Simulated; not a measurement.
# CrAuS$_{2}$: single-point calculation

CrAuS$_{2}$ (R-3m, 4 atoms in the cell), computed with DFT, LDA, plane waves, PAW, spin-polarised.

The structure derives from a Materials Project entry. Figures and captions count atoms from 1; the log counts them from 0 in places.

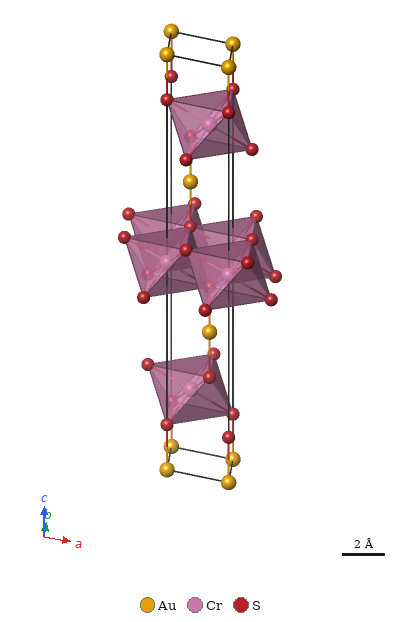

**Figure 1.** The structure as given in the input (polyhedral view of the cell 3 times as large as that of the calculation, set on its symmetry axes, seen at an oblique angle; polyhedra are completed across the faces of the cell). An atom can appear more than once, as a periodic image.

The input:
```yaml
crystal:
  lattice:
    - [1.779535365451, 1.027415222292, 7.037000018876]
    - [-1.779535365451, 1.027415222292, 7.037000018876]
    - [-7.089978843482e-34, -2.054830444535, 7.037000018883]
  atoms:
    - { symbol: Au, position: [-4.067518115844e-20, -4.067518115844e-20, -4.067518115789e-20] }
    - { symbol: Cr, position: [0.5, 0.5, 0.5], spin: 3.0 }
    - { symbol: S, position: [0.8912004828793, 0.8912004828793, 0.8912004828793] }
    - { symbol: S, position: [0.1087995171207, 0.1087995171207, 0.1087995171207] }
basis:
  ecutwfc: 420
  ecutrho_ratio: 4
kpoints:
  mp_grid: { grid: [12, 12, 12], shift: [0.5, 0.5, 0.5] }
hamiltonian:
  xc: lda
scf:
  occupations: { method: gaussian, width: 0.05 }
output:
  forces: true
  stress: true
  write_density: true
  write_potential: true
  elf: true
  volumetric_format: npy
magnetization:
  spin_polarized: true
```

Hardware: 4 threads of Arm Neoverse V2, 24 GiB of memory available, shared host.

Command:
```bash
dft run input.yaml --threads 4 --pin off --max-ram 9216MiB --backend cpu --events-out ev --progress --plain --runs-dir out
```

The program's output:
```
basis.fft_grid_basis auto: the FFT boxes are laid along the combinations [[1, -1, 0], [0, 1, 0], [0, -1, 1]] of the cell's own vectors, 3.559, 7.331 and 3.559 Å long. The dense box has 24×50×24 points. Along the cell's own vectors, as sized, it would have 50×50×50, 4.34 times as many. Of the 12 symmetry operations that the crystal satisfies within crystal.symmetry.tolerance (time reversal apart; of a slab, those that keep its plane) the dense box along the cell's own vectors carries 12, and the one as laid loses 8 of those. basis.fft_grid_basis: typed keeps the cell's own vectors: state it where this run's energies or levels are differenced outside the engine with another run's, or held beside a run that keeps those vectors. Those combinations have planes normal to reciprocal vector 3, as the cell's own vectors have. Each planar average written beside output.write_density, output.write_potential has a row for each plane of the box: 24. The volumetric files lie along those combinations, not along the cell's own vectors: a cube or XSF file states them, and fields.json those of NumPy files.
Engine: dft, aarch64-unknown-linux-gnu
Pseudopotentials: kind: paw
Pseudopotential: Au, paw, valence charge 19, recommended cutoff 420 eV (normal), Au.paw
Pseudopotential: Cr, paw, valence charge 14, recommended cutoff 420 eV (normal), Cr.paw
Pseudopotential: S, paw, valence charge 6, recommended cutoff 420 eV (normal), S.paw
Functional definition: SPW92
  exchange = slater_x
  correlation = pw_c
Crystal: 4 atoms, lattice volume = 77.195 Å³
Basis set: ecut = 420 eV, 1493 PW (Γ), FFT grids on a1−a2, a2, −a2+a3
Bands: 29, of which v1, the nominal top of the filled ones, is band 23 counted from 1 (22 counted from 0)
Symmetry: 12 space group operations
Space group: R-3m (ITA 166), of the structure as read, at distance tolerance 4.3e-5 Å
Magnetic group: BNS 166.97 (UNI 1327), of the structure as read, at distance tolerance 4.3e-5 Å
k-points: 182 of 1728
Non-local potential: Au, projectors of the file, l = 0: 3, l = 1: 2, l = 2: 2, l = 3: 1
Non-local potential: Cr, projectors of the file, l = 0: 3, l = 1: 2, l = 2: 3, l = 3: 1
Non-local potential: S, projectors of the file, l = 0: 2, l = 1: 2, l = 2: 2
PAW form: soft (Blöchl's): semilocal exchange-correlation on the pseudo side does not see the compensation charge
PAW frozen core: Au, regenerated for the run's functional, and the local potential with it (the file was generated under x = pbe(κ = 0.804, μ = 0.2195149727645171), c = pbe(β = 0.06672455060314922))
PAW frozen core: Cr, regenerated for the run's functional, and the local potential with it (the file was generated under x = pbe(κ = 0.804, μ = 0.2195149727645171), c = pbe(β = 0.06672455060314922))
PAW frozen core: S, regenerated for the run's functional, and the local potential with it (the file was generated under x = pbe(κ = 0.804, μ = 0.2195149727645171), c = pbe(β = 0.06672455060314922))
PAW one-centre angular grid: Au, 590 points (default); XC on 64 Gauss nodes
PAW one-centre angular grid: Cr, 590 points (default); XC on 64 Gauss nodes
PAW one-centre angular grid: S, 110 points (default); XC on 64 Gauss nodes
Initial density: superposition of atomic densities (chi_scale 0.1, normalization cell, long waves kept (reshape's long-wave potential 0.28 eV rms))
Starting moments: Σ|m| = 3 μB on 1 of 4 sites
Initial wavefunctions: pseudopotential atomic-orbital guess
Functional: x = slater, c = lda
SCF iter   1: F=—  HF=-17935.563292 eV  |F-HF|=—  |Δ(HF+E_count)|=         —  Δρ=1.05e-1 (↑9.31e-2 ↓1.05e-1)  dr2=8.69e1  dr2_m=1.06e0  M=1.331 μB ∫|m|=1.736 μB  β_m=0.30  ethr=3.10e-3  ⟨swp⟩=5.8  Hψ=44679  notcnv=0
Mixer restart at iter 1: flushing history
preconditioner: auto → Kerker (q_TF=auto, 2.494 Å⁻¹)  [metal: Δε(μ)=0.001 eV  Ē_g=7.633 eV  σ=0.050 eV  W_gap=0.01  n_scr=22 (ndim 8)  ℏωp=22.8 eV  f_vac=0.000  D(μ)=5.28/eV (n_scr^D=42)]
spin=Collinear: Kerker preconditioning applied to the charge; magnetization (m = ρ↑ − ρ↓) channel mixes plain (no charge-response kernel on spin).
SCF iter   2: F=—  HF=-17930.019105 eV  |F-HF|=—  |Δ(HF+E_count)|=    5.54e0  Δρ=3.45e-2 (↑2.56e-2 ↓3.45e-2)  dr2=7.23e0  dr2_m=1.68e-1  M=2.837 μB ∫|m|=2.933 μB  β_m=0.32  ethr=3.10e-3  ⟨swp⟩=3.1  Hψ=24914  notcnv=0  defer=535
SCF iter   3: F=—  HF=-17929.299984 eV  |F-HF|=—  |Δ(HF+E_count)|=   7.19e-1  Δρ=2.53e-2 (↑1.92e-2 ↓2.53e-2)  dr2=3.14e0  dr2_m=1.98e-1  M=2.999 μB ∫|m|=3.128 μB  β_m=0.53  ethr=3.10e-3  ⟨swp⟩=2.2  Hψ=16506  notcnv=0  defer=534
SCF iter   4: F=—  HF=-17928.763373 eV  |F-HF|=—  |Δ(HF+E_count)|=   5.37e-1  Δρ=7.00e-3 (↑6.20e-3 ↓7.00e-3)  dr2=5.39e-1  dr2_m=1.32e-3  M=3.000 μB ∫|m|=3.186 μB  β_m=0.52  ethr=3.10e-3  ⟨swp⟩=2.7  Hψ=16387  notcnv=0  defer=534
SCF iter   5: F=—  HF=-17928.694261 eV  |F-HF|=—  |Δ(HF+E_count)|=   6.91e-2  Δρ=3.70e-3 (↑3.67e-3 ↓3.70e-3)  dr2=1.30e-1  dr2_m=2.96e-3  M=3.000 μB ∫|m|=3.218 μB  β_m=0.76  ethr=1.20e-3  ⟨swp⟩=2.2  Hψ=16007  notcnv=0  defer=513
SCF iter   6: F=—  HF=-17928.664246 eV  |F-HF|=—  |Δ(HF+E_count)|=   3.00e-2  Δρ=2.08e-3 (↑1.66e-3 ↓2.08e-3)  dr2=2.19e-2  dr2_m=3.08e-4  M=3.000 μB ∫|m|=3.221 μB  β_m=0.81  ethr=2.90e-4  ⟨swp⟩=2.7  Hψ=15964  notcnv=0  defer=513
SCF iter   7: F=—  HF=-17928.661797 eV  |F-HF|=—  |Δ(HF+E_count)|=   2.45e-3  Δρ=1.43e-3 (↑8.15e-4 ↓1.43e-3)  dr2=8.55e-3  dr2_m=2.37e-4  M=3.000 μB ∫|m|=3.220 μB  β_m=0.91  ethr=4.87e-5  ⟨swp⟩=1.0  Hψ=10754  notcnv=0  defer=513
SCF iter   8: F=—  HF=-17928.661116 eV  |F-HF|=—  |Δ(HF+E_count)|=   6.81e-4  Δρ=7.22e-4 (↑4.72e-4 ↓7.22e-4)  dr2=2.23e-3  dr2_m=1.18e-4  M=3.000 μB ∫|m|=3.217 μB  β_m=0.95  ethr=1.90e-5  ⟨swp⟩=1.2  Hψ=11421  notcnv=0  defer=513
SCF iter   9: F=—  HF=-17928.660764 eV  |F-HF|=—  |Δ(HF+E_count)|=   3.52e-4  Δρ=2.93e-4 (↑2.87e-4 ↓2.93e-4)  dr2=3.45e-4  dr2_m=3.29e-5  M=3.000 μB ∫|m|=3.215 μB  β_m=0.98  ethr=4.95e-6  ⟨swp⟩=1.1  Hψ=11976  notcnv=0  defer=511
SCF iter  10: F=—  HF=-17928.660683 eV  |F-HF|=—  |Δ(HF+E_count)|=   8.03e-5  Δρ=4.04e-5 (↑3.36e-5 ↓4.04e-5)  dr2=6.64e-6  dr2_m=1.41e-7  M=3.000 μB ∫|m|=3.215 μB  β_m=0.99  ethr=7.67e-7  ⟨swp⟩=2.1  Hψ=13567  notcnv=0  defer=511
SCF iter  11: F=—  HF=-17928.660685 eV  |F-HF|=—  |Δ(HF+E_count)|=   1.64e-6  Δρ=3.03e-5 (↑3.03e-5 ↓1.58e-5)  dr2=1.80e-6  dr2_m=4.39e-8  M=3.000 μB ∫|m|=3.214 μB  β_m=0.99  ethr=1.47e-8  ⟨swp⟩=2.0  Hψ=14717  notcnv=0  defer=511
SCF iter  12: F=—  HF=-17928.660685 eV  |F-HF|=—  |Δ(HF+E_count)|=   6.58e-8  Δρ=1.58e-5 (↑1.58e-5 ↓7.19e-6)  dr2=3.99e-7  dr2_m=1.51e-8  M=3.000 μB ∫|m|=3.214 μB  β_m=0.83  ethr=4.01e-9  ⟨swp⟩=2.0  Hψ=17939  notcnv=0  defer=511
SCF iter  13: F=—  HF=-17928.660685 eV  |F-HF|=—  |Δ(HF+E_count)|=   3.89e-8  Δρ=3.81e-6 (↑3.81e-6 ↓2.25e-6)  dr2=3.11e-8  dr2_m=5.90e-10  M=3.000 μB ∫|m|=3.214 μB  β_m=0.92  ethr=8.86e-10  ⟨swp⟩=2.4  Hψ=16324  notcnv=0  defer=511
SCF iter  14: F=-17928.660685 eV  HF=-17928.660685 eV  |F-HF|=5.66e-9  |Δ(HF+E_count)|=  3.93e-10  Δρ=1.57e-6 (↑1.57e-6 ↓9.30e-7)  dr2=6.12e-9  dr2_m=8.67e-11  M=3.000 μB ∫|m|=3.214 μB  ethr=6.91e-11  ⟨swp⟩=12.3  Hψ=68902  notcnv=0
SCF 1 converged in 14 iterations: F = -17928.660685 eV  dr2 = 6.12e-9
  greatest PAW one-centre occupation: 1.002 electrons in one spin orbital (limit 2), on the Au atom at site 0 (counted from 0), in its partial waves of l = 0
```

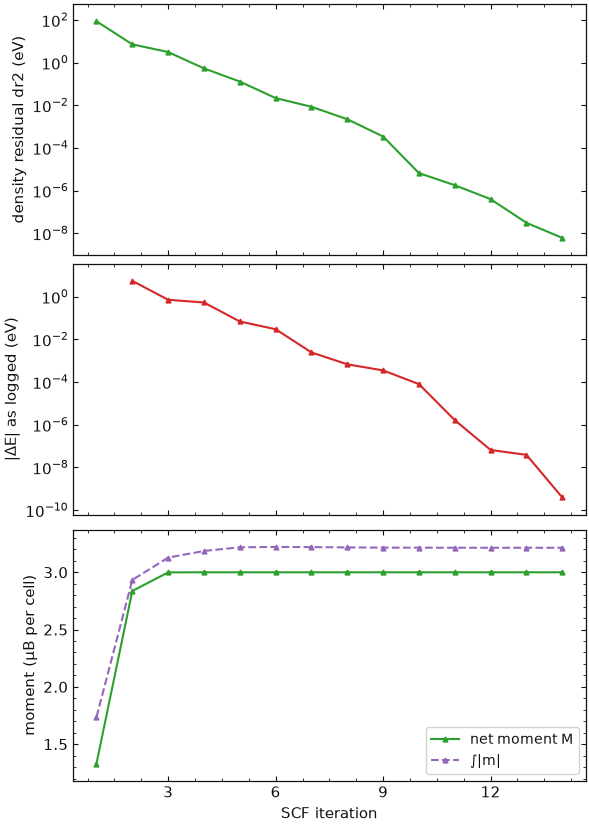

**Figure 2.** Convergence of the self-consistent field: density residual dr2, size of the energy change and magnetic moment against the SCF iteration. The residual falls at every step. The net moment goes from 1.3 to 3.0 μB per cell.

```
SCF converged after 14 iterations
Magnetization: 3.0000 μB (24.0000 up, 21.0000 down)
Absolute magnetization: 3.2153 μB (∫|ρ↑−ρ↓|, with the PAW one-centre terms)
Spin contamination: 0.0576 ħ² per cell (⟨S²⟩ above its minimum at these occupations)
Per-site moments (μB) at R_I (Å): [(0.0024511616038818953, 0.9474574774899943), (2.6209083259029016, 0.9861007543322248), (-0.0290058526111515, 0.9474574774899943), (-0.029005852611151694, 0.9474574774899958)]
Free energy (F): -17928.660685 eV
Harris-Foulkes:  -17928.660685 eV  (|F-HF|=5.66e-9)
Internal energy: -17928.660685 eV  (E = F + TS)
E sigma→0 (E₀):  -17928.660685 eV
Fermi energy:    9.787374 eV
--- Per-component energies (eV) ---
  E_band       = -642.754956
  E_kinetic    = 1161.496242
  E_local      = -4710.577532  (includes V_loc(G=0)·N_el)
  E_nonlocal   = 225.216201
  E_hartree    = 1963.766621
  E_xc         = -555.933946
  E_vxc        = -625.864733  (∫ρ·V_xc dr)
  E_paw        = -11703.850206  (= ΣΔE_a)
  E_vpaw       = -620.562923  (= ΣTr[D̂ρ^β])
  E_aug_tail   = 0.001653  (compensation charges beyond the density's cutoff)
  E_ewald      = -4309.973955
  E_core_change = 1.194237  (= ΣΔE_core)
  E_smearing   = -0.000000  (= −TS)
  E_closure    = -0.000000  (closes the sum)
  Σ components = -17928.660685   (vs F -17928.660685, Δ=0.00e0)
--- Forces (eV/Å), atoms counted from 1 ---
  atom   1  Au     0.00000000     0.00000000     0.00000000
  atom   2  Cr     0.00000000     0.00000000     0.00000000
  atom   3  S      0.00000000    -0.00000000    -0.00455877
  atom   4  S     -0.00000000     0.00000000     0.00455877
  max |Σ_I F_I| component: 8.67e-19 eV/Å
--- Stress (GPa, compression-positive) ---
       -6.178536      -0.000000       0.000000
       -0.000000      -6.178536       0.000000
        0.000000       0.000000      -6.123083
  P = ⅓ Tr σ = -6.1601 GPa (-61.601 kbar)
--- Band table (eV; the first three rows and the last of 364) ---
  k-point 0 ↑: bands = ["-95.3248", "-62.4405", "-47.0030", "-46.4692", "-46.4692", "-34.1332", "-34.1188", "-34.1188", "-4.8602", "-3.0316", "2.1082", "5.2484", "5.2493", "5.2493", "6.6015", "6.6015", "6.6468", "6.6468", "7.4377", "8.2473", "8.3034", "8.3034", "8.7307", "8.7307", "12.2137", "12.2137", "12.5052", "14.3935", "16.7667"]
  k-point 1 ↑: bands = ["-95.3248", "-62.4403", "-47.0029", "-46.4698", "-46.4693", "-34.1330", "-34.1205", "-34.1193", "-4.7887", "-3.0294", "2.1921", "5.0955", "5.2738", "5.3278", "6.5535", "6.5792", "6.6174", "6.6567", "7.4988", "7.9227", "8.0254", "8.3553", "8.8087", "9.0171", "11.8684", "12.0674", "12.6178", "14.8738", "16.8695"]
  k-point 2 ↑: bands = ["-95.3248", "-62.4401", "-47.0028", "-46.4717", "-46.4698", "-34.1323", "-34.1251", "-34.1204", "-4.5914", "-3.0061", "2.3795", "4.7576", "5.3281", "5.5310", "6.3088", "6.5168", "6.5765", "6.7843", "7.2436", "7.6742", "7.7065", "8.4625", "8.9112", "9.2993", "11.3343", "11.7963", "12.7847", "15.4942", "16.8183"]
  k-point 181 ↓: bands = ["-95.3270", "-59.6555", "-47.0047", "-46.4718", "-46.4713", "-31.4418", "-31.3940", "-31.3924", "-4.4273", "-3.4915", "4.3092", "4.4922", "5.3963", "5.8695", "5.9413", "6.3893", "6.4329", "6.6085", "6.6669", "9.0664", "9.2868", "10.6448", "10.7989", "11.4011", "12.7025", "12.8697", "13.1428", "15.8037", "16.4466"]
```

File rho_z.tsv:
```
# z_ang	rho[e/angstrom^3]	rho_spin[e/angstrom^3]
# format = dft-planar-average/11
# lattice	1.779535365	1.027415222	7.037000019
# lattice	-1.779535365	1.027415222	7.037000019
# lattice	-0.000000000	-2.054830445	7.037000019
# sites	4
# site	79	0.000000000	-0.000000000	-0.000000000
# site	24	-0.000000000	0.000000000	10.555500028
# site	16	-0.000000000	0.000000000	18.814133445
# site	16	-0.000000000	0.000000000	2.296866612
0.000000	9.568872e-1	-8.968161e-4
0.305453	9.226368e-1	-3.225138e-4
0.610906	8.310302e-1	1.338905e-3
0.916359	7.070255e-1	4.053800e-3
1.221812	5.770639e-1	7.780560e-3
1.527265	4.610509e-1	1.264446e-2
1.832718	3.759708e-1	1.973417e-2
2.138171	3.400987e-1	3.011466e-2
2.443624	3.608928e-1	4.473000e-2
2.749077	4.329453e-1	6.600722e-2
3.054530	5.377059e-1	9.402638e-2
3.359983	6.338606e-1	1.206770e-1
3.665436	6.730209e-1	1.320260e-1
3.970889	6.338606e-1	1.206770e-1
4.276343	5.377059e-1	9.402638e-2
4.581796	4.329453e-1	6.600722e-2
4.887249	3.608928e-1	4.473000e-2
5.192702	3.400987e-1	3.011466e-2
5.498155	3.759708e-1	1.973417e-2
5.803608	4.610509e-1	1.264446e-2
6.109061	5.770639e-1	7.780560e-3
6.414514	7.070255e-1	4.053800e-3
6.719967	8.310302e-1	1.338905e-3
7.025420	9.226368e-1	-3.225138e-4
```

File v_z.tsv:
```
# z_ang	v_es[eV]	v_tot_up[eV]	v_tot_dn[eV]
# format = dft-planar-average/11
# xc	lda
# density_cutoff_ev	1680
# datasets	Au=:simpson_from_first_knot:soft:shift=-2212237	Cr=:simpson_from_first_knot:soft:shift=-1658495	S=:simpson_from_first_knot:soft:shift=-1176600
# lattice	1.779535365	1.027415222	7.037000019
# lattice	-1.779535365	1.027415222	7.037000019
# lattice	-0.000000000	-2.054830445	7.037000019
# sites	4
# site	79	0.000000000	-0.000000000	-0.000000000
# site	24	-0.000000000	0.000000000	10.555500028
# site	16	-0.000000000	0.000000000	18.814133445
# site	16	-0.000000000	0.000000000	2.296866612
0.000000	5.682501e-1	-1.210065e1	-1.208522e1
0.305453	8.791336e-1	-1.173420e1	-1.171091e1
0.610906	1.730039e0	-1.070293e1	-1.065655e1
0.916359	2.906197e0	-9.201473e0	-9.117997e0
1.221812	4.177904e0	-7.478168e0	-7.345998e0
1.527265	5.373419e0	-5.772340e0	-5.585939e0
1.832718	6.449207e0	-4.209204e0	-3.972569e0
2.138171	7.385307e0	-2.866337e0	-2.590093e0
2.443624	8.070826e0	-1.871703e0	-1.565364e0
2.749077	8.462648e0	-1.265582e0	-9.321145e-1
3.054530	8.631778e0	-9.696986e-1	-6.075995e-1
3.359983	8.689512e0	-8.532687e-1	-4.659856e-1
3.665436	8.706186e0	-8.208310e-1	-4.231844e-1
3.970889	8.689512e0	-8.532687e-1	-4.659856e-1
4.276343	8.631778e0	-9.696986e-1	-6.075995e-1
4.581796	8.462648e0	-1.265582e0	-9.321145e-1
4.887249	8.070826e0	-1.871703e0	-1.565364e0
5.192702	7.385307e0	-2.866337e0	-2.590093e0
5.498155	6.449207e0	-4.209204e0	-3.972569e0
5.803608	5.373419e0	-5.772340e0	-5.585939e0
6.109061	4.177904e0	-7.478168e0	-7.345998e0
6.414514	2.906197e0	-9.201473e0	-9.117997e0
6.719967	1.730039e0	-1.070293e1	-1.065655e1
7.025420	8.791336e-1	-1.173420e1	-1.171091e1
```

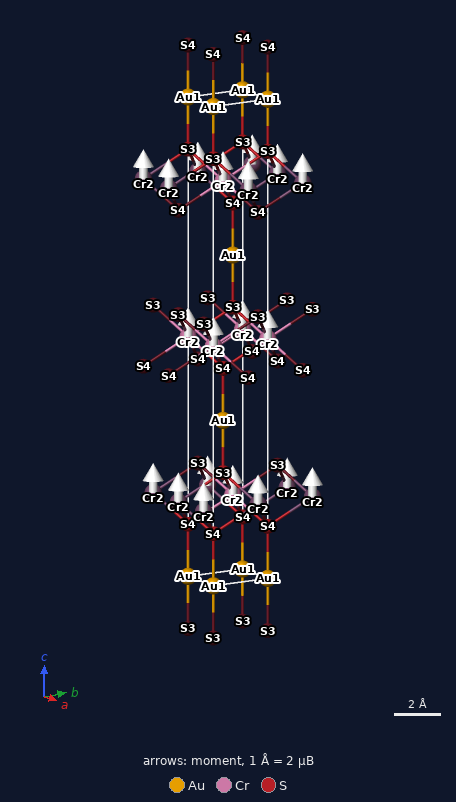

**Figure 3.** Magnetic moments of the sites as white arrows (ball-and-stick view of the cell 3 times as large as that of the calculation, set on its symmetry axes, seen slightly off an axis; neighbours outside the cell are drawn fainter; atoms are numbered from 1 in the order of the input); small moments hardly show. The run is collinear, so the axis drawn is arbitrary. Site moments: Cr2 (2.62 μB). They are counted near the atoms and needn't add up to the moment of the cell.

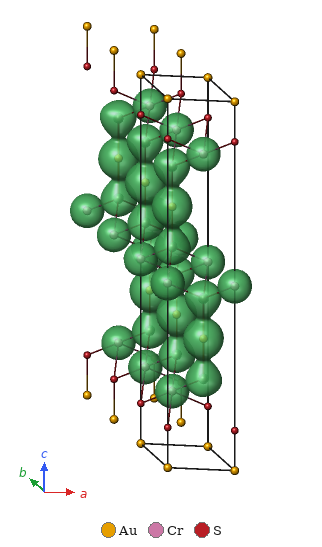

**Figure 4.** Isosurface of the valence pseudo-density at 0.6 e/Å³ (green), seen at an oblique angle. Sticks mark near contacts. The outline is the cell set on symmetry axes. At this value the density breaks into separate islands; it holds about 75 % of the electrons treated as valence (semicore included). It is pinched off along the Cr–S (2.39 Å) contacts. On the grid the lowest density along these lines, outside the cores, is 0.76 e/Å³ (Au–S, 2.30 Å) and 0.46 e/Å³ (Cr–S, 2.39 Å). In a PAW calculation such maps are meaningful between the atoms, not at the nuclei.

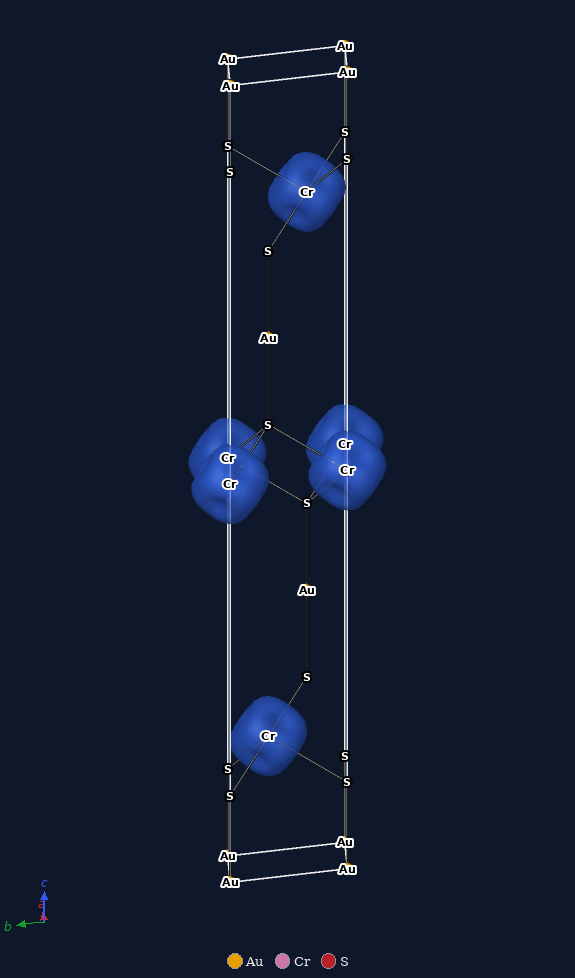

**Figure 5.** Isosurface of the magnetisation density (up minus down) at +0.15 e/Å³ (blue), seen at an oblique angle. Sticks mark near contacts. The outline is the cell set on symmetry axes. The cell of the calculation (4 atoms) carries 3.0 μB net.

Results in brief:

- outcome: converged
- space group (tolerance 0.01 Å): R-3m (166)
- electrons treated: 45
- free energy: −17928.6607 eV
- Fermi energy: 9.787 eV
- gap on the k-point mesh: 0.43 eV
- net moment of the cell: 3.00 μB
- integrated absolute moment: 3.22 μB
- pressure: −6.16 GPa
- largest force (length of the vector): 0.005 eV/Å
- wall time: 17 s (CPU time 66 s)
- peak memory: 0.82 GiB

Remarks:

Settings chosen away from the usual ones: kpoints.mp_grid.shift = [0.5, 0.5, 0.5]. Semilocal DFT without U tends to delocalise the d electrons of such compounds and to underestimate the gap. Spin–orbit coupling is left out, which matters for Au. The cell is under a tension of 6.2 GPa at this level, so it is not at its equilibrium volume.
